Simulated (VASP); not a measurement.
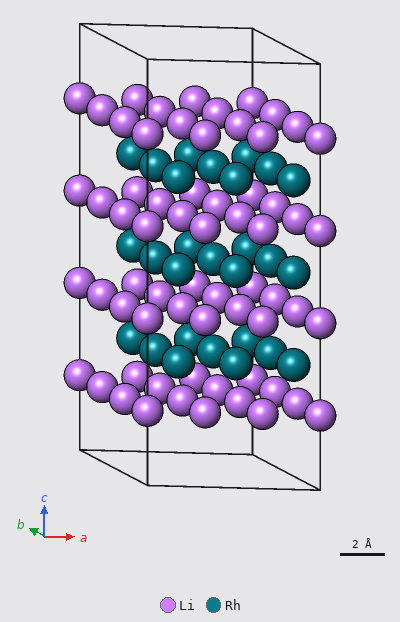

Figure 1. The structure (spheres-only view of the 3 × 3 repeat of the cell, with the vacuum cut short, seen slightly off an axis).

Run report: Li₄Rh₃, single-point calculation (part 1 of 2)

- system: Li₄Rh₃ (slab, 7 atoms in the cell)
- method: Kohn-Sham DFT of a periodic cell, PBE, VASP PAW PBE potentials, recommended, no spin polarisation (VASP 6.6.1)

The structure derives from a Materials Project entry. It belongs to a series of runs on one base structure; here: scf = ALGO=Fast IMIX=4 AMIX=0.4 BMIX=1.0 MAXMIX=-45 NELMDL=-5 EDIFF=1e-06 NELM=60 empty=24; the (0 0 1) slab of LiRh, cut from the database cell, not relaxed.

**OSZICAR**
```
N       E                     dE             d eps       ncg     rms          rms(c)
DAV:   1     0.530272144559E+03    0.53027E+03   -0.31626E+04   992   0.111E+03
DAV:   2     0.126922507511E+01   -0.52900E+03   -0.50668E+03   912   0.342E+02
DAV:   3    -0.272467209142E+02   -0.28516E+02   -0.27677E+02  1280   0.709E+01
DAV:   4    -0.323986016870E+02   -0.51519E+01   -0.49988E+01  1456   0.222E+01
DAV:   5    -0.326132988799E+02   -0.21470E+00   -0.21460E+00  1136   0.507E+00    0.133E+01
RMM:   6    -0.327408718176E+02   -0.12757E+00   -0.37100E+00  1030   0.876E+00    0.123E+01
RMM:   7    -0.358652991236E+02   -0.31244E+01   -0.21931E+00  1089   0.535E+00    0.171E+01
RMM:   8    -0.324819321697E+02    0.33834E+01   -0.67439E-01  1039   0.367E+00    0.853E+00
RMM:   9    -0.303240938083E+02    0.21578E+01   -0.39106E-01  1077   0.270E+00    0.445E+00
RMM:  10    -0.300020130387E+02    0.32208E+00   -0.78761E-02  1125   0.128E+00    0.250E+00
RMM:  11    -0.299583579937E+02    0.43655E-01   -0.20678E-02  1189   0.611E-01    0.465E+00
RMM:  12    -0.298531178920E+02    0.10524E+00   -0.72442E-03  1220   0.415E-01    0.158E+00
RMM:  13    -0.298516154749E+02    0.15024E-02   -0.18782E-03  1287   0.200E-01    0.156E+00
RMM:  14    -0.298548685540E+02   -0.32531E-02   -0.22018E-03  1212   0.199E-01    0.190E+00
RMM:  15    -0.299728705032E+02   -0.11800E+00   -0.36130E-02  1459   0.761E-01    0.496E+00
RMM:  16    -0.298783620131E+02    0.94508E-01   -0.14077E-02  1318   0.486E-01    0.188E+00
RMM:  17    -0.298438643048E+02    0.34498E-01   -0.54331E-03  1167   0.290E-01    0.138E+00
RMM:  18    -0.298388759557E+02    0.49883E-02   -0.12468E-03  1180   0.160E-01    0.121E+00
RMM:  19    -0.298342985736E+02    0.45774E-02   -0.65231E-03  1332   0.304E-01    0.808E-01
RMM:  20    -0.298323857272E+02    0.19128E-02   -0.12965E-03  1207   0.166E-01    0.577E-01
RMM:  21    -0.298326351986E+02   -0.24947E-03   -0.70389E-04  1205   0.113E-01    0.623E-01
RMM:  22    -0.298304422728E+02    0.21929E-02   -0.18663E-04  1205   0.608E-02    0.797E-02
RMM:  23    -0.298306087602E+02   -0.16649E-03   -0.34611E-04  1188   0.774E-02    0.214E-01
RMM:  24    -0.298304041118E+02    0.20465E-03   -0.78561E-05  1233   0.396E-02    0.752E-02
RMM:  25    -0.298303852426E+02    0.18869E-04   -0.41000E-05  1199   0.266E-02    0.808E-02
RMM:  26    -0.298304239199E+02   -0.38677E-04   -0.48113E-05  1167   0.292E-02    0.768E-02
RMM:  27    -0.298304411501E+02   -0.17230E-04   -0.77404E-06  1145   0.109E-02    0.495E-02
RMM:  28    -0.298304543048E+02   -0.13155E-04   -0.27657E-06  1038   0.605E-03    0.187E-02
RMM:  29    -0.298304787289E+02   -0.24424E-04   -0.11663E-06   969   0.404E-03    0.260E-02
RMM:  30    -0.298304891567E+02   -0.10428E-04   -0.63502E-07   896   0.274E-03    0.109E-02
RMM:  31    -0.298304934615E+02   -0.43049E-05   -0.37543E-07   831   0.198E-03    0.380E-03
RMM:  32    -0.298304947470E+02   -0.12854E-05   -0.30689E-07   841   0.181E-03    0.438E-03
RMM:  33    -0.298304948880E+02   -0.14106E-06   -0.21384E-07   812   0.173E-03
   1 F= -.29830495E+02 E0= -.29823972E+02  d E =-.130461E-01
```

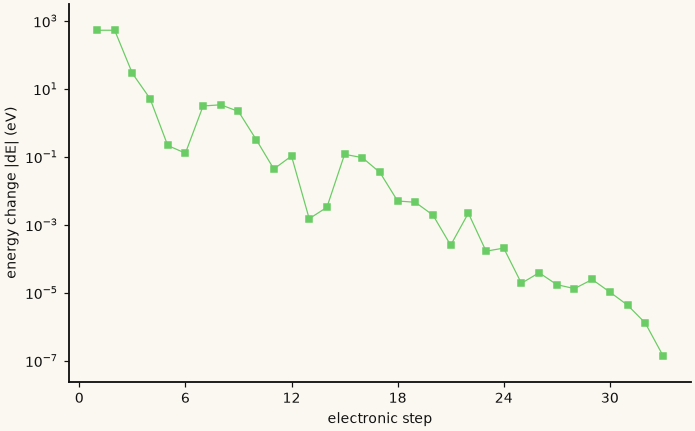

Figure 2. Convergence of the self-consistent field: energy change |dE| against the electronic step. It takes 33 electronic steps. The density is held fixed in the first few steps, and dE rises again when its update begins.

**Parts of OUTCAR**
```
SYSTEM = Li4Rh3
   PREC = Accurate
   ENCUT = 520
   EDIFF = 1E-6
   ISMEAR = 0
   LREAL = .FALSE.
   LASPH = .TRUE.
   NELM = 60
   ISIF = 2
   GGA = PE
   IMIX = 4
   AMIX = 0.4
   NELMDL = -5

 Found      8 irreducible k-points:

 Following reciprocal coordinates:
            Coordinates               Weight
  0.000000  0.000000  0.000000      1.000000
  0.142857  0.000000  0.000000      6.000000
  0.285714  0.000000  0.000000      6.000000
  0.428571  0.000000  0.000000      6.000000
  0.142857  0.142857  0.000000      6.000000
  0.285714  0.142857  0.000000     12.000000
   k-points           NKPTS =      8   k-points in BZ     NKDIM =      8   number of bands    NBANDS=     52
   number of dos      NEDOS =    301   number of ions     NIONS =      7
   total plane-waves  NPLWV =  84000
   dimension x,y,z NGX =    20 NGY =   20 NGZ =  210
   dimension x,y,z NGXF=    40 NGYF=   40 NGZF=  420
   ions per type =               4   3
   NGX,Y,Z   is equivalent  to a cutoff of  12.54, 12.54, 12.48 a.u.
   NGXF,Y,Z  is equivalent  to a cutoff of  25.07, 25.07, 24.95 a.u.
 SYSTEM =  Li4Rh3
   PREC   = accura    normal or accurate (medium, high low for compatibility)
   ISTART =      0    job   : 0-new  1-cont  2-samecut
   ICHARG =      2    charge: 1-file 2-atom 10-const
   ISPIN  =      1    spin polarized calculation?
   LNONCOLLINEAR =      F non collinear calculations
   LSORBIT =      F    spin-orbit coupling
   LASPH  =      T    aspherical Exc in radial PAW
   ENCUT  =  520.0 eV  38.22 Ry    6.18 a.u.   4.93  4.93 52.02*2*pi/ulx,y,z
   NELM   =     60;   NELMIN=  2; NELMDL= -5     # of ELM steps
   EDIFF  = 0.1E-05   stopping-criterion for ELM
   LREAL  =      F    real-space projection
   EDIFFG = 0.1E-04   stopping-criterion for IOM
   NSW    =      0    number of steps for IOM
   IBRION =     -1    ionic relax: 0-MD 1-quasi-New 2-CG
   NFREE  =      0    steps in history (QN), initial steepest desc. (CG)
   ISIF   =      2    stress and relaxation
   ISYM   =      2    0-nonsym 1-usesym 2-fastsym
   POTIM  = 0.5000    time-step for ionic-motion
   TEBEG  =    0.0;   TEEND  =   0.0 temperature during run
   PSTRESS=    0.0 pullay stress
   NELECT =      57.0000    total number of electrons
   NUPDOWN=      -1.0000    fix difference up-down
   EMIN   =  10.00;   EMAX   =-10.00  energy-range for DOS
   EFERMI =   0.00;   METHOD = LEGACY
   ISMEAR =     0;   SIGMA  =   0.05  broadening in eV -4-tet -1-fermi 0-gaus
   EFERMI_NEDOS =   21; number of points for ismear=-14 and -15
   IALGO  =     68    algorithm
   IMIX   =      4    mixing-type and parameters
     AMIX     =   0.40;   BMIX     =  1.00
     AMIX_MAG =   1.60;   BMIX_MAG =  1.00
  volume/ion in A,a.u.               =      24.35       164.33
  Fermi-wavevector in a.u.,A,eV,Ry     =   1.136300  2.147295 17.567524  1.291177
  Thomas-Fermi vector in A             =   2.273005
   LORBIT       =      0    0 simple, 1 ext, 2 COOP (PROOUT), +10 PAW based schemes
   GGA     = PE    functional components
   LHFCALC =     F    Hartree Fock is set to
   AEXX    =    0.0000 exact exchange contribution
   IVDW    =     0    specifies the selected vdW correction
   LEPSILON=     F    determine dielectric tensor
   LRPA    =     F    only Hartree local field effects (RPA)
 non-spin polarized calculation
 RMM-DIIS sequential band-by-band and
 Gauss-broadening in eV      SIGMA  =   0.05
  energy-cutoff  :      520.00
  volume of cell :      170.46
 maximum number of plane-waves:      4653
 NGX is ok and might be reduce to    20
   NGX =  9   NGY =  9   NGZ =105

 number of electron      57.0000016 magnetization

 dipolmoment           0.000000      0.000000     -0.000000 electrons x Angstroem

 Free energy of the ion-electron system (eV)
  ---------------------------------------------------
  ext. energy  EPLUGINS =         0.00000000
  ---------------------------------------------------
  free energy    TOTEN  =       -29.83049489 eV

  energy without entropy =      -29.81744879  energy(sigma->0) =      -29.82397184

 E-fermi :   1.6712     XC(G=0):  -6.5919     alpha+bet : -8.0557

 val. band max:        1.6572187422   @ k =   0.2857   0.0000   0.0000
 cond. band min:       1.6904999883   @ k =   0.1429   0.1429   0.0000
 fundamental gap:      0.0332812460
 Fermi energy:         1.6711862066

 k-point     1 :       0.0000    0.0000    0.0000
  band No.  band energies     occupation
      1     -44.7340      2.00000
      2     -44.7340      2.00000
      3     -44.1281      2.00000
      4     -44.1263      2.00000
      5     -44.0134      2.00000
      6     -43.9416      2.00000
      7     -43.9416      2.00000
      8     -43.9416      2.00000
      9     -43.9416      2.00000
     10     -43.9033      2.00000
     11     -43.9033      2.00000
     12     -43.6271      2.00000
     13     -43.6010      2.00000
     14      -4.1811      2.00000
     15      -4.1175      2.00000
     16      -3.9446      2.00000
     17      -1.9128      2.00000
     18      -1.7860      2.00000
     19      -1.3556      2.00000
     20      -0.5581      2.00000
     21      -0.3041      2.00000
     22      -0.3041      2.00000
     23      -0.3039      2.00000
     24      -0.3039      2.00000
     25      -0.2679      2.00000
     26      -0.2679      2.00000
     27       0.0851      2.00000
     28       0.9588      2.00000
     29       1.5813      1.98900
     30       1.8932      0.00000
     31       1.8932      0.00000
     32       1.8946      0.00000
     33       1.8946      0.00000
     34       1.9950      0.00000
     35       1.9950      0.00000
     36       2.1493      0.00000
     37       5.0158      0.00000
     38       5.2991      0.00000
     39       6.4438      0.00000
     40       7.7505      0.00000

 k-point     2 :       0.1429    0.0000    0.0000
  band No.  band energies     occupation
      1     -44.7221      2.00000
      2     -44.7221      2.00000
      3     -44.1105      2.00000
      4     -44.1093      2.00000
      5     -44.0651      2.00000
      6     -44.0651      2.00000
      7     -44.0278      2.00000
      8     -43.9929      2.00000
      9     -43.9709      2.00000
     10     -43.9709      2.00000
     11     -43.9326      2.00000
     12     -43.6160      2.00000
     13     -43.5949      2.00000
     14      -3.4856      2.00000
     15      -3.4016      2.00000
     16      -3.2061      2.00000
     17      -1.6377      2.00000
     18      -1.5292      2.00000
     19      -1.1709      2.00000
     20      -0.7672      2.00000
     21      -0.6423      2.00000
     22      -0.6422      2.00000
     23      -0.6039      2.00000
     24      -0.0791      2.00000
     25       0.2454      2.00000
     26       0.2456      2.00000
     27       0.2664      2.00000
     28       0.2812      2.00000
     29       1.0593      2.00000
     30       1.0675      2.00000
     31       1.7475      0.03095
     32       1.7499      0.02598
     33       1.8518      0.00000
     34       2.4890      0.00000
     35       3.1417      0.00000
     36       3.9472      0.00000
     37       5.5982      0.00000
     38       5.9018      0.00000
     39       6.9902      0.00000
     40       8.2772      0.00000
```

Cost: the PBE single point behind this (7 atoms in its input) took 2.9 min of wall time on one MPI rank of Intel Xeon Platinum 8375C (Ice Lake). Command: `mpirun -np 1 vasp_std > vasp.out`. The host was shared with other jobs.
